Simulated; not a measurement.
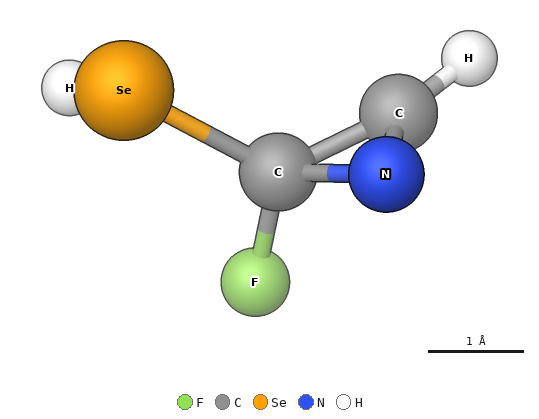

Fig. 1: The starting structure (ball-and-stick view, seen at a tilt). Bond lengths as drawn: C–C 1.42 Å, C–F 1.36 Å, C–H 1.08 Å, C–N 1.26 to 1.47 Å, C–Se 1.93 Å and H–Se 1.47 Å.

**Run report: C2H2FNSe, molecular dynamics**

C2H2FNSe, computed with RKS BLYP/def2-SVP.

The geometry comes from this level: PBE0-D4/def2-TZVP. Figures and captions count atoms from 1; the log counts them from 0 in places.

## Input file
```yaml
crystal:
  periodic: [false, false, false]
  atoms:
    - {symbol: F, position_ang: [-0.623776, -1.473346, 0.303644]}
    - {symbol: C, position_ang: [0.047265, -0.358321, -0.090739]}
    - {symbol: Se, position_ang: [1.609763, -0.031653, 0.988357]}
    - {symbol: C, position_ang: [-0.634324, 0.592751, -0.890040]}
    - {symbol: N, position_ang: [0.146878, -0.156185, -1.539196]}
    - {symbol: H, position_ang: [0.852534, -0.038395, 2.247006]}
    - {symbol: H, position_ang: [-1.337141, 1.397148, -1.064630]}
basis:
  gaussian: {orbitals: def2-SVP}
hamiltonian: {xc: {name: BLYP}}
md: {timestep: 2 fs, n_steps: 20, ensemble: nvt_langevin, temperature: 300, initial_velocities: maxwell_boltzmann, friction: 0.01, seed: 890}
```

Launch command:
```bash
dft run in.yaml --threads 4 --pin off --events-out ev --progress --plain --max-ram 10444MiB
```

## What the program printed
```
Functional definition: BLYP
  name "BLYP"
  cite "Becke, Phys. Rev. A 38, 3098 (1988) doi:10.1103/PhysRevA.38.3098"
  cite "Lee, Yang & Parr, Phys. Rev. B 37, 785 (1988) doi:10.1103/PhysRevB.37.785"
  parameter beta = 0.0042
  parameter a = 0.04918
  parameter b = 0.132
  parameter c = 0.2533
  parameter d = 0.349
  exchange = b88_x(beta = beta)
  correlation = lyp_c(a = a, b = b, c = c, d = d)
1098 factors; their error is unknown
mean field evaluation 1: about -71642.2599 eV, gradient 4.7e1 eV
mean field evaluation 2: about -71631.4660 eV, gradient 8.0e1 eV
mean field evaluation 4: about -71647.1680 eV, gradient 8.2e0 eV
mean field evaluation 8: about -71647.3168 eV, gradient 3.6e-2 eV
mean field evaluation 16: about -71647.1641 eV, gradient 4.0e-4 eV
mean field -71647.16409278 eV, -2632.9847162177 hartree, gradient 2.7e-5 eV, S^2 0.000000; 0 other end points of the search recorded, 0 dependent functions left out
the calculation of the forces begins
reference -71647.16435347 eV, -2632.9847257978 hartree; 32, 32 occupied and 66, 66 virtual orbitals, 1098 factors
md step     0: t =     0.00 fs  T =   257.1 K  F+E_penalty+E_count = -71647.16409278 eV  E_kin = 0.232668 eV  (29 SCF iters)
these checks for a lower state are left out or cut short: starts, cluster_reference, orbital_swaps, neighbouring_geometries, increment
1098 factors; their error is unknown
mean field -71647.17085811 eV, -2632.9849648390 hartree, gradient 2.3e-5 eV, S^2 0.000000; 0 other end points of the search recorded, 0 dependent functions left out
[... from here on the field's lines of each further geometry are left out, up to the last ...]
md step     1: t =     2.00 fs  T =   277.1 K  F+E_penalty+E_count = -71647.17085811 eV  E_kin = 0.250717 eV  (31 SCF iters)
md step     2: t =     4.00 fs  T =   270.0 K  F+E_penalty+E_count = -71647.16321668 eV  E_kin = 0.244293 eV  (32 SCF iters)
md step     3: t =     6.00 fs  T =   241.5 K  F+E_penalty+E_count = -71647.15763540 eV  E_kin = 0.218555 eV  (32 SCF iters)
md step     4: t =     8.00 fs  T =   230.6 K  F+E_penalty+E_count = -71647.12567790 eV  E_kin = 0.208661 eV  (33 SCF iters)
md step     5: t =    10.00 fs  T =   228.7 K  F+E_penalty+E_count = -71647.09737852 eV  E_kin = 0.206942 eV  (34 SCF iters)
md step     6: t =    12.00 fs  T =   253.1 K  F+E_penalty+E_count = -71647.11261360 eV  E_kin = 0.229040 eV  (34 SCF iters)
md step     7: t =    14.00 fs  T =   258.8 K  F+E_penalty+E_count = -71647.11479208 eV  E_kin = 0.234157 eV  (33 SCF iters)
md step     8: t =    16.00 fs  T =   232.3 K  F+E_penalty+E_count = -71647.10696172 eV  E_kin = 0.210192 eV  (33 SCF iters)
md step     9: t =    18.00 fs  T =   243.8 K  F+E_penalty+E_count = -71647.11157801 eV  E_kin = 0.220603 eV  (32 SCF iters)
md step    10: t =    20.00 fs  T =   222.0 K  F+E_penalty+E_count = -71647.12431691 eV  E_kin = 0.200840 eV  (32 SCF iters)
md step    11: t =    22.00 fs  T =   244.4 K  F+E_penalty+E_count = -71647.14986322 eV  E_kin = 0.221127 eV  (32 SCF iters)
md step    12: t =    24.00 fs  T =   261.8 K  F+E_penalty+E_count = -71647.16943747 eV  E_kin = 0.236839 eV  (31 SCF iters)
md step    13: t =    26.00 fs  T =   282.4 K  F+E_penalty+E_count = -71647.18050431 eV  E_kin = 0.255565 eV  (33 SCF iters)
md step    14: t =    28.00 fs  T =   255.1 K  F+E_penalty+E_count = -71647.15706337 eV  E_kin = 0.230843 eV  (32 SCF iters)
md step    15: t =    30.00 fs  T =   235.8 K  F+E_penalty+E_count = -71647.12338910 eV  E_kin = 0.213380 eV  (32 SCF iters)
md step    16: t =    32.00 fs  T =   241.5 K  F+E_penalty+E_count = -71647.13710887 eV  E_kin = 0.218517 eV  (32 SCF iters)
md step    17: t =    34.00 fs  T =   338.5 K  F+E_penalty+E_count = -71647.16061052 eV  E_kin = 0.306243 eV  (32 SCF iters)
md step    18: t =    36.00 fs  T =   340.9 K  F+E_penalty+E_count = -71647.17711392 eV  E_kin = 0.308438 eV  (52 SCF iters)
md step    19: t =    38.00 fs  T =   332.3 K  F+E_penalty+E_count = -71647.18312335 eV  E_kin = 0.300670 eV  (32 SCF iters)
the calculation of the forces begins
reference -71647.16404208 eV, -2632.9847143543 hartree; 32, 32 occupied and 66, 66 virtual orbitals, 1098 factors
1098 factors; their error is unknown
mean field evaluation 192: about -71647.1638 eV, gradient 2.2e-5 eV
mean field -71647.16377851 eV, -2632.9847046684 hartree, gradient 2.2e-5 eV, S^2 0.000000; 1 other end points of the search recorded, 0 dependent functions left out
the calculation of the forces begins
reference -71647.16404208 eV, -2632.9847143543 hartree; 32, 32 occupied and 66, 66 virtual orbitals, 1098 factors
md step    20: t =    40.00 fs  T =   299.9 K  F+E_penalty+E_count = -71647.16377851 eV  E_kin = 0.271345 eV  (52 SCF iters)
```

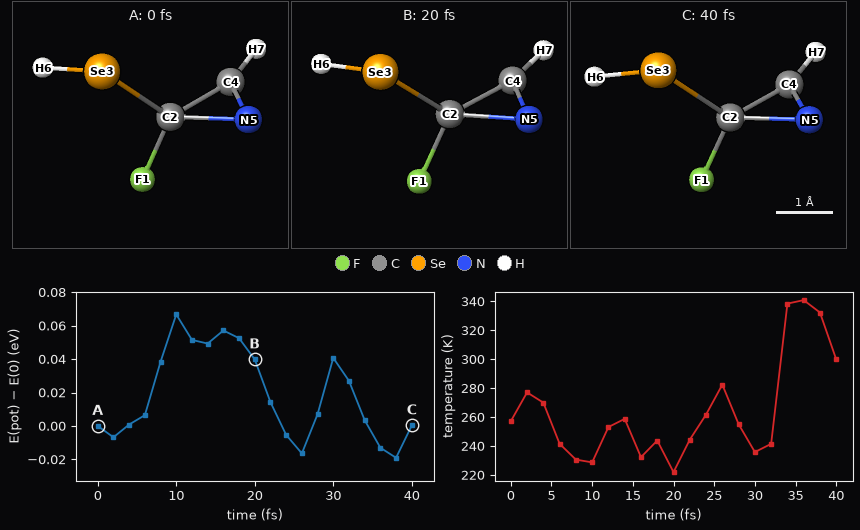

Fig. 2: Frames of the molecular dynamics (ball-and-stick, seen at a tilt) above the curves, on which the letters mark them. The trajectory kept here has 21 frames over 40 fs. The temperature starts at 257 K, ranges from 222 to 341 K and averages 278 K over the second half. The potential energy ends 0.000 eV above its first value. After an unweighted best fit of the last frame on the first, the root-mean-square displacement is 0.08 Å, and H6 has moved furthest (0.16 Å).

```
Total energy: -71647.16404208 eV, -2632.9847143543 hartree
Atom 0 at    -0.459392    -1.659514     0.119012 Å, force     0.104645    -0.463323     0.110634 eV/Å
Atom 1 at     0.052772    -0.414293    -0.137074 Å, force     1.180599    -0.995731     1.235395 eV/Å
Atom 2 at     1.642903    -0.008831     1.029891 Å, force    -0.226412     0.052916    -0.448835 eV/Å
Atom 3 at    -0.783469     0.489965    -0.780105 Å, force    -1.047646     1.559544    -0.470257 eV/Å
Atom 4 at     0.103315     0.015139    -1.561947 Å, force     0.502435    -0.351763    -0.554401 eV/Å
Atom 5 at     1.010811    -0.504899     2.275532 Å, force    -0.153100    -0.071773     0.085322 eV/Å
Atom 6 at    -1.613066     1.192916    -0.845558 Å, force    -0.360520     0.270130     0.042142 eV/Å
Dipole moment:    -0.311325     0.317730     0.238003 e Å
```

## Trajectory as extended XYZ (Å, eV, eV/Å), 14 of the 21 frames kept, from step=0 to step=20
```
7
Properties=species:S:1:pos:R:3:forces:R:3 step=0 time_fs=0.0 energy=-71647.16409 temperature=257.1
F    -0.6238   -1.4733    0.3036   -0.4239  -0.7011   0.2800
C     0.0473   -0.3583   -0.0907    0.0481  -0.2191   0.6155
Se    1.6098   -0.0317    0.9884    0.9067   0.1774   0.0593
C    -0.6343    0.5928   -0.8900   -0.7922   0.8973   0.3823
N     0.1469   -0.1562   -1.5392    0.9233  -0.6485  -1.5837
H     0.8525   -0.0384    2.2470   -0.2253  -0.0110   0.3929
H    -1.3371    1.3971   -1.0646   -0.4367   0.5050  -0.1464
7
Properties=species:S:1:pos:R:3:forces:R:3 step=2 time_fs=4.0 energy=-71647.16322 temperature=270.0
F    -0.5911   -1.5090    0.2953   -0.3560  -0.4467   0.1321
C     0.0564   -0.3694   -0.0815   -0.6807   0.4800  -0.1340
Se    1.6054   -0.0276    0.9892    0.7170   0.2124   0.6364
C    -0.6525    0.6085   -0.8949   -1.1565   0.7448   0.5473
N     0.1458   -0.1429   -1.5321    0.6462  -0.3448  -1.3058
H     0.8182   -0.0131    2.2612    0.0908  -0.0041  -0.0534
H    -1.4316    1.4060   -1.1080    0.7391  -0.6414   0.1774
7
Properties=species:S:1:pos:R:3:forces:R:3 step=3 time_fs=6.0 energy=-71647.15763 temperature=241.5
F    -0.5759   -1.5273    0.2914   -0.2825  -0.1996   0.0605
C     0.0595   -0.3705   -0.0754   -1.0031   0.6040  -0.6419
Se    1.6045   -0.0261    0.9893    0.5001   0.2498   1.0553
C    -0.6661    0.6193   -0.8935   -0.1147  -0.4989   0.3425
N     0.1450   -0.1396   -1.5355    0.0695   0.1864  -0.5830
H     0.7934    0.0086    2.2750    0.3493  -0.0122  -0.4056
H    -1.4503    1.3854   -1.1270    0.4813  -0.3294   0.1721
7
Properties=species:S:1:pos:R:3:forces:R:3 step=5 time_fs=10.0 energy=-71647.09738 temperature=228.7
F    -0.5452   -1.5664    0.2843   -0.0830   0.4809  -0.1008
C     0.0645   -0.3642   -0.0693   -1.4062   0.1449  -1.2230
Se    1.6037   -0.0260    0.9883    0.5427   0.3222   1.1161
C    -0.6896    0.6278   -0.8841    1.7966  -2.4209  -0.1603
N     0.1434   -0.1346   -1.5465   -0.7792   0.9452   0.6665
H     0.7804    0.0203    2.2645    0.3770  -0.0151  -0.3606
H    -1.4551    1.3416   -1.1606   -0.4480   0.5427   0.0621
7
Properties=species:S:1:pos:R:3:forces:R:3 step=6 time_fs=12.0 energy=-71647.11261 temperature=253.1
F    -0.5300   -1.5860    0.2796   -0.0197   0.8124  -0.1898
C     0.0611   -0.3572   -0.0717   -1.2301  -0.3976  -1.0243
Se    1.6047   -0.0269    0.9888    0.6356   0.3311   0.8031
C    -0.6955    0.6193   -0.8803    1.1035  -1.6843  -0.5203
N     0.1395   -0.1274   -1.5505   -0.6509   0.8105   0.7172
H     0.7903    0.0090    2.2496    0.2085  -0.0062  -0.0885
H    -1.4706    1.3416   -1.1782   -0.0470   0.1342   0.3027
7
Properties=species:S:1:pos:R:3:forces:R:3 step=8 time_fs=16.0 energy=-71647.10696 temperature=232.3
F    -0.5009   -1.6166    0.2645   -0.0785   1.1957  -0.2713
C     0.0409   -0.3433   -0.0778   -0.1953  -1.5594  -0.2421
Se    1.6092   -0.0291    0.9910    0.6765   0.3374   0.0268
C    -0.6995    0.5936   -0.8757   -0.7556   0.1926  -0.7190
N     0.1233   -0.1092   -1.5578    0.3423  -0.0424   0.1653
H     0.8189   -0.0407    2.2276   -0.1526  -0.0055   0.4813
H    -1.4793    1.3256   -1.1879    0.1632  -0.1183   0.5591
7
Properties=species:S:1:pos:R:3:forces:R:3 step=9 time_fs=18.0 energy=-71647.11158 temperature=243.8
F    -0.4878   -1.6295    0.2562   -0.1398   1.2401  -0.2962
C     0.0308   -0.3440   -0.0817    0.2253  -1.8050   0.0960
Se    1.6123   -0.0294    0.9925    0.3584   0.3295   0.1609
C    -0.7055    0.5824   -0.8772   -0.9280   0.3307  -0.2031
N     0.1163   -0.1017   -1.5583    0.8115  -0.4192  -0.2808
H     0.8260   -0.0700    2.2483   -0.0042  -0.0069   0.2038
H    -1.4757    1.3062   -1.1535   -0.3233   0.3308   0.3194
7
Properties=species:S:1:pos:R:3:forces:R:3 step=11 time_fs=22.0 energy=-71647.14986 temperature=244.4
F    -0.4653   -1.6454    0.2381   -0.2705   0.9710  -0.3058
C     0.0203   -0.3614   -0.0891    0.4084  -1.2941   0.2449
Se    1.6183   -0.0289    0.9977   -0.1635   0.2717   0.5333
C    -0.7294    0.5696   -0.8810   -1.2096   0.5393   0.6707
N     0.1107   -0.0838   -1.5573    0.9960  -0.5612  -0.7809
H     0.8515   -0.1242    2.3060    0.2776   0.0212  -0.4444
H    -1.5193    1.3161   -1.0594   -0.0384   0.0521   0.0822
7
Properties=species:S:1:pos:R:3:forces:R:3 step=12 time_fs=24.0 energy=-71647.16944 temperature=261.8
F    -0.4552   -1.6482    0.2273   -0.3925   0.5969  -0.2417
C     0.0164   -0.3766   -0.0898    0.3985  -0.6176   0.0502
Se    1.6219   -0.0282    1.0015   -0.2150   0.2480   0.4341
C    -0.7437    0.5687   -0.8779   -1.0548   0.4307   0.7967
N     0.1125   -0.0755   -1.5564    0.5939  -0.2733  -0.5984
H     0.8746   -0.1436    2.3181    0.2315   0.0187  -0.4470
H    -1.5499    1.3368   -1.0111    0.4383  -0.4034   0.0061
7
Properties=species:S:1:pos:R:3:forces:R:3 step=14 time_fs=28.0 energy=-71647.15706 temperature=255.1
F    -0.4449   -1.6445    0.2012   -0.7044  -0.5878   0.0347
C     0.0109   -0.4105   -0.0940    0.4171   1.1412  -0.5318
Se    1.6290   -0.0238    1.0092    0.0531   0.2625  -0.4264
C    -0.7784    0.5694   -0.8617    1.1796  -1.3058   0.6367
N     0.1171   -0.0621   -1.5574   -0.6790   0.5463   0.3038
H     0.9416   -0.1976    2.3029   -0.2184  -0.0766   0.2421
H    -1.5550    1.3452   -0.9196   -0.0479   0.0202  -0.2590
7
Properties=species:S:1:pos:R:3:forces:R:3 step=15 time_fs=30.0 energy=-71647.12339 temperature=235.8
F    -0.4440   -1.6407    0.1870   -0.8249  -1.1685   0.1851
C     0.0094   -0.4219   -0.0996    0.5748   1.7165  -0.6077
Se    1.6324   -0.0213    1.0130    0.0335   0.2553  -0.6038
C    -0.7924    0.5621   -0.8497    1.9377  -1.7580   0.3647
N     0.1173   -0.0554   -1.5598   -1.0724   0.7535   0.6097
H     0.9616   -0.2337    2.3028   -0.2882  -0.1094   0.3486
H    -1.5555    1.3349   -0.8893   -0.3606   0.3106  -0.2966
7
Properties=species:S:1:pos:R:3:forces:R:3 step=17 time_fs=34.0 energy=-71647.16061 temperature=338.5
F    -0.4466   -1.6414    0.1605   -0.6416  -1.3041   0.2586
C     0.0170   -0.4226   -0.1143    0.9546   1.0634   0.0241
Se    1.6385   -0.0175    1.0192   -0.3721   0.0841  -0.0900
C    -0.8001    0.5305   -0.8172    0.6850   0.0250  -0.4273
N     0.1142   -0.0321   -1.5637   -1.0210   0.6033   0.6173
H     0.9713   -0.3360    2.3271    0.0119   0.0052  -0.2407
H    -1.5963    1.3176   -0.8620    0.3833  -0.4768  -0.1420
7
Properties=species:S:1:pos:R:3:forces:R:3 step=18 time_fs=36.0 energy=-71647.17711 temperature=340.9
F    -0.4504   -1.6459    0.1456   -0.3902  -1.0332   0.2235
C     0.0283   -0.4187   -0.1222    1.0744   0.2651   0.5071
Se    1.6407   -0.0149    1.0224   -0.4662  -0.0127   0.0696
C    -0.7961    0.5136   -0.8008   -0.1870   0.9421  -0.6973
N     0.1093   -0.0165   -1.5641   -0.5941   0.3088   0.3377
H     0.9776   -0.3904    2.3303    0.0967   0.0701  -0.4220
H    -1.6117    1.2853   -0.8622    0.4665  -0.5402  -0.0185
7
Properties=species:S:1:pos:R:3:forces:R:3 step=20 time_fs=40.0 energy=-71647.16378 temperature=299.9
F    -0.4594   -1.6595    0.1190    0.1046  -0.4633   0.1106
C     0.0528   -0.4143   -0.1371    1.1806  -0.9957   1.2354
Se    1.6429   -0.0088    1.0299   -0.2264   0.0529  -0.4488
C    -0.7835    0.4900   -0.7801   -1.0476   1.5595  -0.4703
N     0.1033    0.0151   -1.5619    0.5024  -0.3518  -0.5544
H     1.0108   -0.5049    2.2755   -0.1531  -0.0718   0.0853
H    -1.6131    1.1929   -0.8456   -0.3605   0.2701   0.0421
```

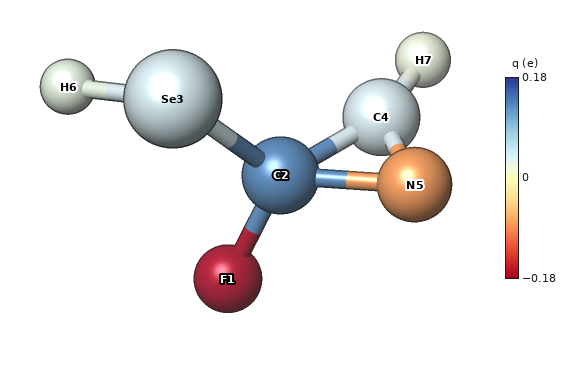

Fig. 3: Mulliken charges, as the colour of each atom (ball-and-stick view, seen at a tilt; atoms are numbered from 1 in the order of the input). By element: F −0.17, C +0.04 to +0.13, Se +0.04, N −0.08 and H +0.02 e.

## Key numbers

```csv
quantity,value
outcome,finished
mean temperature over the second half,278 K
trajectory,"20 steps, 40 fs"
ensemble,nvt_langevin
temperature in the input,300 K
time step,2 fs
potential energy (last step),−71647.1640 eV
SCF solution under orbital rotations (last step),stable
largest force (length of the vector) (last step),1.978 eV/Å
dipole moment (last step),2.42 D
hardware,"4 CPU threads, shared host"
wall time,19 s (CPU time 68 s)
peak memory,0.14 GiB
```

## Notes

So short a trajectory is not equilibrated. The logged temperature at the start can lie below the typed one, since it is counted over all degrees of freedom.
